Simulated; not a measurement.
# TaN (Fm-3m): phonons and vibrational spectra

Wanted: vibrations and spectra of TaN (Fm-3m); the cell is already relaxed. After the zone centre comes a 4×4×4 q mesh on a 16×16×16 k mesh.

Main program and level: unnamed code; DFT PBEsol, scalar-relativistic, plane waves, PAW; PAW set soft_1.

## Step 1: Set-up

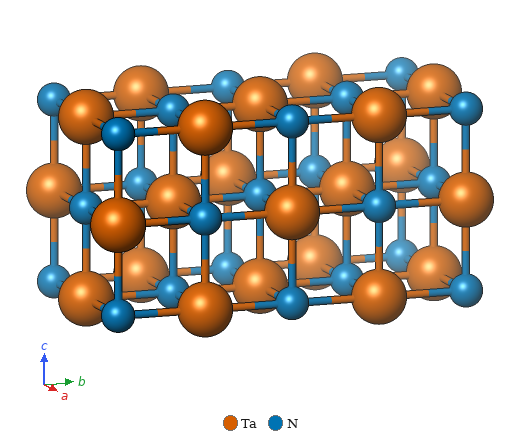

Start, viewed slightly off an axis; tantalum orange, nitrogen blue. 1×2×1 cells are drawn. This picture shows the conventional cell, with its axes. Some periodic images of atoms are drawn too.

Structure file:

```cif
data_structure
_symmetry_space_group_name_H-M 'Fm-3m'
_symmetry_Int_Tables_number 225
_cell_length_a 4.3748
_cell_length_b 4.3748
_cell_length_c 4.3748
_cell_angle_alpha 90.000
_cell_angle_beta 90.000
_cell_angle_gamma 90.000
_cell_volume 83.73
loop_
_atom_site_label
_atom_site_type_symbol
_atom_site_symmetry_multiplicity
_atom_site_Wyckoff_symbol
_atom_site_fract_x
_atom_site_fract_y
_atom_site_fract_z
_atom_site_occupancy
Ta1 Ta 4 b 0.50000 0.00000 0.00000 1
N1 N 4 a 0.00000 0.00000 0.00000 1
```

## Step 2: Zone-centre response

The cell comes from relaxations at this level that are not shown. The zone centre comes first: it holds the modes that light can see, as far as symmetry allows. No field response is asked, since the mesh shows no gap.

Input file input.yaml:

```yaml
crystal:
  lattice:
    - [0.0, 2.1873937018, 2.1873937018]
    - [2.1873937018, 0.0, 2.1873937018]
    - [2.1873937018, 2.1873937018, 0.0]
  atoms:
    - { symbol: Ta, position: [0.5, 0.5, 0.5] }
    - { symbol: "N", position: [0.0, 0.0, 0.0] }
kpoints:
  mp_grid: { grid: [16, 16, 16] }
hamiltonian:
  xc: pbesol
  pseudopotentials: { kind: paw, paw: { folder: soft_1 }, xc_functional: pbe }
scf:
  occupations: { method: methfessel_paxton, width: 0.2 }
output:
  eigenvalues: true
phonons:
  method: dfpt
```

Run with:

```bash
> dft run input.yaml --threads 4 --pin off --max-ram 10240MiB --backend cpu --events-out ev --progress --plain --runs-dir out
```

Numbers of over 12 decimals in the logs are rounded to 6 here.

The log of the run:

```text
Engine: dft, aarch64-unknown-linux-gnu
Pseudopotentials: kind: paw
Pseudopotential: Ta, paw, valence charge 13, recommended cutoff 420 eV (normal), soft_1/Ta.paw
Pseudopotential: N, paw, valence charge 5, recommended cutoff 420 eV (normal), soft_1/N.paw
Functional definition: PBEsol
  exchange = pbesol_x
  correlation = pbesol_c
Crystal: 2 atoms, lattice volume = 20.932 Å³
Basis set: ecut = 420 eV, 411 PW (Γ), exchange–correlation on 48×48×48 points (8 copies of the dense FFT grid, shifted against one another)
Bands: 13, of which v1, the nominal top of the filled ones, is band 9 counted from 1 (8 counted from 0)
Symmetry: 48 space group operations
k-points: 349 of 4096 (irreducible under 8 space group operations, time reversal used)
Non-local potential: Ta, projectors of the file, l = 0: 3, l = 1: 2, l = 2: 2, l = 3: 1
Non-local potential: N, projectors of the file, l = 0: 2, l = 1: 2, l = 2: 1
PAW form: soft (Blöchl's): semilocal exchange-correlation on the pseudo side does not see the compensation charge
PAW frozen core: Ta, regenerated for the run's functional, and the local potential with it (the file was generated under x = pbe(κ = 0.804, μ = 0.219515), c = pbe(β = 0.066725))
PAW frozen core: N, regenerated for the run's functional, and the local potential with it (the file was generated under x = pbe(κ = 0.804, μ = 0.219515), c = pbe(β = 0.066725))
PAW one-centre angular grid: Ta, 590 points (default); XC on 64 Gauss nodes
PAW one-centre angular grid: N, 110 points (default); XC on 64 Gauss nodes
Initial density: superposition of atomic densities (chi_scale 0.1, normalization cell, long waves kept (reshape's long-wave potential 0.00 eV rms))
Initial wavefunctions: pseudopotential atomic-orbital guess
Functional: x = pbesol(κ = 0.804, μ = 0.123457), c = pbesol(β = 0.046)
SCF iter   1: F=—  HF=-10188.068874 eV  |F-HF|=—  |Δ(HF+E_count)|=         —  Δρ=4.82e-2  dr2=4.76e-1  ethr=3.10e-3  ⟨swp⟩=5.0  Hψ=48247  notcnv=0
automatic band count: the SCF goes on with 17 bands, as 13 were too few: the levels above may hold too much charge
preconditioner: auto → none  [metal: Δε(μ)=0.013 eV  Ē_g=15.992 eV  σ=0.200 eV  W_gap=0.05  n_scr=8 (ndim 8)  ℏωp=25.7 eV  f_vac=0.000  D(μ)=0.97/eV (n_scr^D=14)  sad-step TF]
SCF iter   2: F=—  HF=-10188.042434 eV  |F-HF|=—  |Δ(HF+E_count)|=   2.64e-2  S|Δr|=    0.00e0  Δρ=3.44e-2  dr2=2.79e-1  ethr=2.65e-3  ⟨swp⟩=1.0  Hψ=8725  notcnv=0
SCF iter   3: F=—  HF=-10187.979833 eV  |F-HF|=—  |Δ(HF+E_count)|=   6.26e-2  S|Δr|=    0.00e0  Δρ=3.07e-3  dr2=4.36e-4  ethr=1.55e-3  ⟨swp⟩=2.4  Hψ=7856  notcnv=0
SCF iter   4: F=—  HF=-10187.980135 eV  |F-HF|=—  |Δ(HF+E_count)|=   3.02e-4  S|Δr|=    0.00e0  Δρ=5.97e-4  dr2=8.84e-5  ethr=2.42e-6  ⟨swp⟩=2.6  Hψ=10485  notcnv=0  defer=395
SCF iter   5: F=—  HF=-10187.980119 eV  |F-HF|=—  |Δ(HF+E_count)|=   1.63e-5  S|Δr|=    0.00e0  Δρ=4.43e-5  dr2=2.75e-7  ethr=4.91e-7  ⟨swp⟩=2.1  Hψ=6338  notcnv=0  defer=395
SCF iter   6: F=—  HF=-10187.980118 eV  |F-HF|=—  |Δ(HF+E_count)|=   4.00e-7  S|Δr|=    0.00e0  Δρ=4.83e-6  dr2=3.52e-9  ethr=1.53e-9  ⟨swp⟩=2.4  Hψ=7550  notcnv=0  defer=455
SCF iter   7: F=—  HF=-10187.980118 eV  |F-HF|=—  |Δ(HF+E_count)|=   1.06e-9  S|Δr|=    0.00e0  Δρ=1.08e-6  dr2=1.54e-10  ethr=1.95e-11  ⟨swp⟩=2.0  Hψ=8216  notcnv=0  defer=455
SCF iter   8: F=-10187.980118 eV  HF=-10187.980118 eV  |F-HF|=1.82e-12  |Δ(HF+E_count)|=  4.73e-11  S|Δr|=    0.00e0  Δρ=6.98e-8  dr2=4.24e-13  ethr=1.00e-12  ⟨swp⟩=9.4  Hψ=26640  notcnv=0
SCF 1 converged in 8 iterations: F = -10187.980118 eV  dr2 = 4.24e-13
  greatest PAW one-centre occupation: 0.999 electrons in one spin orbital (limit 2), on the Ta atom at site 0 (counted from 0), in its partial waves of l = 0
DFPT response loops at Γ: preconditioner auto → Kerker (q_TF=auto, 2.661 Å⁻¹) (partly filled bands, converged f_vac=0.000); β = 1.00, the filter's whole step (`scf.mixing.beta` (0.50) is not read by the response loops under this deck's `scf.mixing.preconditioner`; to damp them name `kerker` or `kerker_dos`, under which they read `scf.mixing.beta`, and type it under 1.00, their step now; both keys bind the ground state too); Broyden in place of MSR1
SCF converged after 8 iterations
Stability not checked: this state was not tested for a lower state beside it, because cold or Methfessel-Paxton smearing, or corrected tetrahedra, fill the levels in a way that the test cannot read (fill_not_monotonic; see scf.lower_state_search)
Free energy (F): -10187.980118 eV
Harris-Foulkes:  -10187.980118 eV  (|F-HF|=1.82e-12)
Internal energy: -10187.977690 eV  (E = F + TS)
E sigma→0 (E₀):  -10187.979511 eV
Entropy (-TS):   -0.002428 eV (-1.214 meV/atom)
Fermi energy:    21.773465 eV
--- Per-component energies (eV) ---
  E_band       = -42.613783
  E_kinetic    = 525.703424
  E_local      = -559.865010  (includes V_loc(G=0)·N_el)
  E_nonlocal   = 26.490761
  E_hartree    = 200.548223
  E_xc         = -379.387827
  E_vxc        = -310.725986  (∫ρ·V_xc dr)
  E_paw        = -8304.726346  (= ΣΔE_a)
  E_vpaw       = -125.314294  (= ΣTr[D̂ρ^β])
  E_aug_tail   = 0.000890  (compensation charges beyond the density's cutoff)
  E_ewald      = -1696.983616
  E_core_change = 0.241812  (= ΣΔE_core)
  E_smearing   = -0.002428  (= −TS)
  E_closure    = 0.000000  (closes the sum)
  Σ components = -10187.980118   (vs F -10187.980118, Δ=0.00e0)
--- Band table (eV; the first three rows and the last of 349) ---
  k-point 0: bands = [... 5 lower, 17.9269, 17.9269, 17.9269, 19.6247, 19.6247, 19.6247, 21.8336, 21.8336, ... 4 higher]
  k-point 1: bands = [... 5 lower, 17.4077, 17.5761, 17.5761, 19.7866, 19.7866, 19.8586, 22.2366, 22.2366, ... 4 higher]
  k-point 2: bands = [... 5 lower, 16.3582, 16.8533, 16.8533, 20.1624, 20.1624, 20.2032, 23.2144, 23.2144, ... 4 higher]
  k-point 348: bands = [... 5 lower, 14.2220, 14.9459, 14.9459, 21.5923, 21.5923, 25.4771, 26.0131, 26.4135, ... 4 higher]
--- Phonons (Γ-DFPT): 2 representative perturbations + reference, on 349 of 4096 k-points (Σ response iterations 6) ---
  k mesh reduced under 8 symmetry operations, with k and −k counted as one. Each operation leaves every solved perturbation unchanged. A smaller set is not used because it would not reduce the number of displacements times k-points to solve
  ASR residual: 3.876e-5 → 0.000e0 eV/Å²; symmetrization residual: 5.022e-7 eV/Å²
  ASR residual per site (eV/Å²): 3.88e-5 1.04e-5
  Γ frequencies (cm⁻¹): 0.00 0.00 0.00 407.61 407.61 407.61
  non-analytic LO–TO correction: not included (Born effective charges unavailable; polar crystals: no LO–TO splitting at Γ)
```

It took 8.8 s on 4 threads of Arm Neoverse V1, shared host; peak memory 0.59 GiB.

Reading the cycles: dr2 is the Hartree energy of the density residual (eV), the measure of convergence; HF is the Harris–Foulkes estimate of the energy, which meets the free energy F at convergence.

This step gave:

```yaml
volume_per_atom: 10.47 Å³
gap_on_the_k_mesh: 0 eV
sum_rule_residual_before_enforcement: 3.88e-5 eV/Å²
point_group: m-3m
highest_optical_mode_at_the_zone_centre_no_lo_to_term: 407.6 cm⁻¹
lowest_optical_zone_centre_mode: 407.6 cm⁻¹
```

Patterns of degenerate modes are one choice out of their space. Modes at Γ, with each element's share of the kinetic energy:

| mode | frequency (cm⁻¹) | symmetry | Ta % | N % |
| --- | --- | --- | --- | --- |
| 1 | 0.0 | acoustic | 93 | 7 |
| 2 | 0.0 | acoustic | 93 | 7 |
| 3 | 0.0 | acoustic | 93 | 7 |
| 4 | 407.6 | T1u | 7 | 93 |
| 5 | 407.6 | T1u | 7 | 93 |
| 6 | 407.6 | T1u | 7 | 93 |

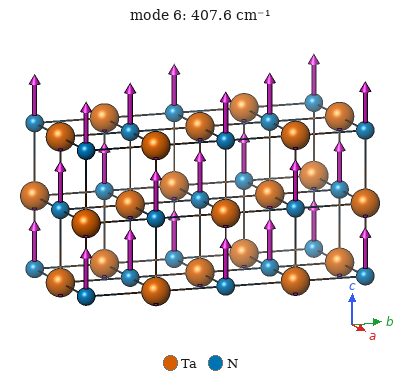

Displacement patterns of mode 6 at Γ; arrows are exaggerated. 1×2×1 conventional cells are drawn. Some periodic images of atoms are drawn too.

Before it was imposed, the acoustic sum rule was missed by 3.9e-5 eV/Å². Small misses are needed for a sound result but don't prove that mesh and cutoff are converged. The lowest optical mode is real, 408 cm⁻¹.

## Step 3: Response at finite wavevector

Stability and thermal properties need the whole zone. Linear response on a 4×4×4 q mesh gives force constants as far as a supercell of that size would.

Edit input.yaml of step 2 so:

```diff
@@ -19 +19,8 @@
   method: dfpt
+  qmesh: [4, 4, 4]
+  temperatures: { t_max: 1000, t_step: 50 }
+  qpath:
+    path:
+      - [[0.0, 0.0, 0.0], [0.5, 0.0, 0.5], [0.625, 0.25, 0.625]]
+      - [[0.375, 0.375, 0.75], [0.0, 0.0, 0.0], [0.5, 0.5, 0.5], [0.5, 0.25, 0.75], [0.5, 0.0, 0.5]]
+    npoints: 10
```

The log of the run:

```text
[...]
Crystal: 2 atoms, lattice volume = 20.932 Å³
Basis set: ecut = 420 eV, 411 PW (Γ), exchange–correlation on 48×48×48 points (8 copies of the dense FFT grid, shifted against one another)
Bands: 13, of which v1, the nominal top of the filled ones, is band 9 counted from 1 (8 counted from 0)
Symmetry: 48 space group operations
k-points: 145 of 4096
[...]
SCF iter   1: F=—  HF=-10188.068933 eV  |F-HF|=—  |Δ(HF+E_count)|=         —  Δρ=4.82e-2  dr2=4.76e-1  ethr=3.10e-3  ⟨swp⟩=5.0  Hψ=20019  notcnv=0
[...]
SCF iter   8: F=-10187.980118 eV  HF=-10187.980118 eV  |F-HF|=0.00e0  |Δ(HF+E_count)|=  4.91e-11  S|Δr|=    0.00e0  Δρ=7.21e-8  dr2=4.59e-13  ethr=1.00e-12  ⟨swp⟩=9.3  Hψ=11081  notcnv=0
SCF 1 converged in 8 iterations: F = -10187.980118 eV  dr2 = 4.59e-13
[...]
iter 1 solved again at ethr=3.52e-8 eV; its pass at ethr=3.10e-3 eV (dr2=6.34e-6 eV) is discarded
SCF iter   1: F=—  HF=-10187.980118 eV  |F-HF|=—  |Δ(HF+E_count)|=         —  Δρ=5.48e-7  dr2=5.36e-11  ethr=3.52e-8  ⟨swp⟩=2.9  Hψ=14386  notcnv=0
eigensolver tolerance schedule: the retry pair's looser diagonalisation over-reported the residual by 118279.77 of it (diagonalisation noise at an unbounded share of the residual, at the tolerance the schedule requests for it); recorded, not acted on — ethr = c·dr2/N_el stays at c = 1.0e-1
[...]
SCF iter   2: F=—  HF=-10187.980118 eV  |F-HF|=—  |Δ(HF+E_count)|=   7.16e-8  S|Δr|=    0.00e0  Δρ=3.79e-7  dr2=2.66e-11  ethr=1.00e-12  ⟨swp⟩=3.1  Hψ=4195  notcnv=0
SCF iter   3: F=-10187.980118 eV  HF=-10187.980118 eV  |F-HF|=5.46e-12  |Δ(HF+E_count)|=  3.64e-12  S|Δr|=    0.00e0  Δρ=2.08e-7  dr2=7.81e-12  ethr=1.00e-12  ⟨swp⟩=1.2  Hψ=4377  notcnv=0
SCF 2 converged in 3 iterations: F = -10187.980118 eV  dr2 = 7.81e-12
phonons: the bands overlap, so this run is a metal and interpolates without the dipole-dipole term. If the crystal is really an insulator or semiconductor, its LO-TO splitting is missing
NSCF: frozen V_eff on 145 k-points
[...]
DFPT response loops at q = (0, 0, 0) (fractional): preconditioner auto → Kerker (q_TF=auto, 2.661 Å⁻¹) (partly filled bands, converged f_vac=0.000); β = 1.00, the filter's whole step (`scf.mixing.beta` (0.50) is not read by the response loops under this deck's `scf.mixing.preconditioner`; to damp them name `kerker` or `kerker_dos`, under which they read `scf.mixing.beta`, and type it under 1.00, their step now; both keys bind the ground state too); Broyden in place of MSR1
[...]
SCF converged after 8 iterations
[...]
Free energy (F): -10187.980118 eV
[...]
Internal energy: -10187.977690 eV  (E = F + TS)
E sigma→0 (E₀):  -10187.979511 eV
Entropy (-TS):   -0.002428 eV (-1.214 meV/atom)
Fermi energy:    21.773465 eV
[...]
--- Band table (eV; the first three rows and the last of 145) ---
  k-point 0: bands = [... 5 lower, 17.9269, 17.9269, 17.9269, 19.6247, 19.6247, 19.6247, 21.8336, 21.8336, ... 4 higher]
  k-point 1: bands = [... 5 lower, 17.4077, 17.5761, 17.5761, 19.7866, 19.7866, 19.8586, 22.2366, 22.2366, ... 4 higher]
  k-point 2: bands = [... 5 lower, 16.3582, 16.8533, 16.8533, 20.1624, 20.1624, 20.2032, 23.2144, 23.2144, ... 4 higher]
  k-point 144: bands = [... 5 lower, 14.2220, 14.9459, 14.9459, 21.5923, 21.5923, 25.4771, 26.0131, 26.4135, ... 4 higher]
--- Phonons (Γ-DFPT): 2 representative perturbations + reference (Σ response iterations 6) ---
  ASR residual: 3.653e-5 → 0.000e0 eV/Å²; symmetrization residual: 7.162e-7 eV/Å²
  ASR residual per site (eV/Å²): 3.65e-5 1.27e-5
  Γ frequencies (cm⁻¹): 0.00 0.00 0.00 407.61 407.61 407.61
--- Phonons (arbitrary-q DFPT): 8 irreducible q on the 4×4×4 mesh ---
  q = [0.0000, 0.0000, 0.0000] (star 1, of the zone-centre solve; hermiticity 1.80e-7, symmetrization 5.30e-14): -0.00 0.00 0.00 407.61 407.61 407.61
  q = [0.0000, 0.0000, 0.2500] (star 8, 2 solved perturbations on 2176 of 4096 k-point pairs; hermiticity 2.24e-8, symmetrization 4.71e-14): 93.19 93.19 139.49 526.15 532.98 532.98
[...]
q = [0.0000, 0.2500, 0.2500] (star 6, 4 solved perturbations in 3616 linear systems a pass and spin channel, the states on 1160 of 4096 k-point pairs; hermiticity 1.07e-7, symmetrization 4.32e-14): 64.09 64.09 141.52 432.90 432.90 617.02
[...]
sum rule: each row above includes the acoustic sum rule's correction from the zone centre's row sums; it moved no ω² by more than (0.50 cm⁻¹)²
  mesh force constants: q→R imaginary residual 9.43e-18; ASR residual 3.653e-5 → 0.000e0 eV/Å²; symmetrization residual 7.105e-15 eV/Å²
  interpolated dispersion: 62 rows × 6 modes
  density of states and harmonic sums: on the 24×24×24 q-mesh, interpolated from the force constants of a 4×4×4 supercell (no non-analytic term)
  largest difference from the sums on the solved wave vectors: F 6.87e-2 eV, S 9.66e-5 and C_V 2.79e-5 eV/K
  zero-point energy: 0.107403 eV/cell   skipped modes (ω ≤ 0): 403, of them read as no rigid motion or as one in doubt: 400 (9.889e-1 modes/cell left out, lowest -261.96 cm⁻¹)   left out of the sums: 1.65e-1 of the cell's modes: C_V's classical limit lies that fraction below 3 k_B per atom; for a crystal, a wire or a layer, F and S can be off by more, and a phonons.interpolated_qmesh denser along its periods is the remedy for the sampling
```

Elapsed: 4.2 min, on 4 threads; peak memory 3.2 GiB; 16 min of CPU time.

This step gave:

- sum-rule residual before enforcement: 3.65e-5 eV/Å²
- lowest frequency on the path: -262.0 cm⁻¹
- highest frequency on the path or at a solved wavevector: 617.0 cm⁻¹
- lowest mode on the q mesh (acoustic modes at Γ apart): -262.0 cm⁻¹

Frequencies (cm⁻¹) solved at each irreducible wavevector; negative means imaginary. Frequencies by wavevector, by row:

| q in reciprocal lattice units | star | mode 1 | mode 2 | mode 3 | mode 4 | mode 5 | mode 6 |
| --- | --- | --- | --- | --- | --- | --- | --- |
| 0 0 0 | 1 | 0 | 0 | 0 | 407.6 | 407.6 | 407.6 |
| 0 0 0.25 | 8 | 93.2 | 93.2 | 139.5 | 526.1 | 533 | 533 |
| 0 0 -0.5 | 4 | 97 | 97 | 111.8 | 510.9 | 586 | 586 |
| 0 0.25 0.25 | 6 | 64.1 | 64.1 | 141.5 | 432.9 | 432.9 | 617 |
| 0 0.25 -0.5 | 24 | -68.9 | -46 | 48.1 | 497.8 | 528.1 | 541.2 |
| 0 0.25 -0.25 | 12 | -25.2 | 114.8 | 123.8 | 425.2 | 565.3 | 607.9 |
| 0 -0.5 -0.5 | 3 | -262 | -77.3 | -77.3 | 441.9 | 460.7 | 460.7 |
| 0.25 -0.5 -0.25 | 6 | -179.3 | -179.3 | 126.5 | 429.9 | 429.9 | 613.4 |

Interpolated from a 4×4×4 q mesh. The phonon branches at the labelled points (cm⁻¹):

| point | branch 1 | branch 2 | branch 3 | branch 4 | branch 5 | branch 6 |
| --- | --- | --- | --- | --- | --- | --- |
| Γ | 0 | 0 | 0 | 408 | 408 | 408 |
| X | -262 | -77 | -77 | 442 | 461 | 461 |
| U | -177 | -65 | -61 | 435 | 527 | 535 |
| jump to K | -177 | -65 | -61 | 435 | 527 | 535 |
| Γ | 0 | 0 | 0 | 408 | 408 | 408 |
| L | 97 | 97 | 112 | 511 | 586 | 586 |
| W | -179 | -179 | 126 | 430 | 430 | 613 |
| X | -262 | -77 | -77 | 442 | 461 | 461 |

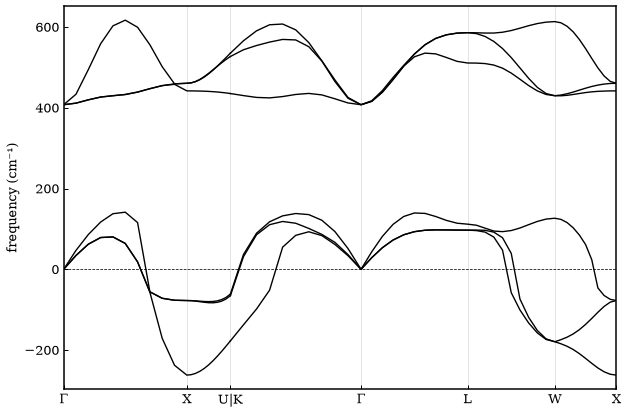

Phonon branches along the path.

(Continued in part 2 of 2.)

[Logs are printed without paths, hosts, clocks, repeated set-up lines and the standing remarks that a program may print on its own settings, such as how far it seeks lower states.]

[Hosts, paths, dates, database ids (printed as entryN), source tags and the programs' standing remarks are cut or masked in the printed files.]
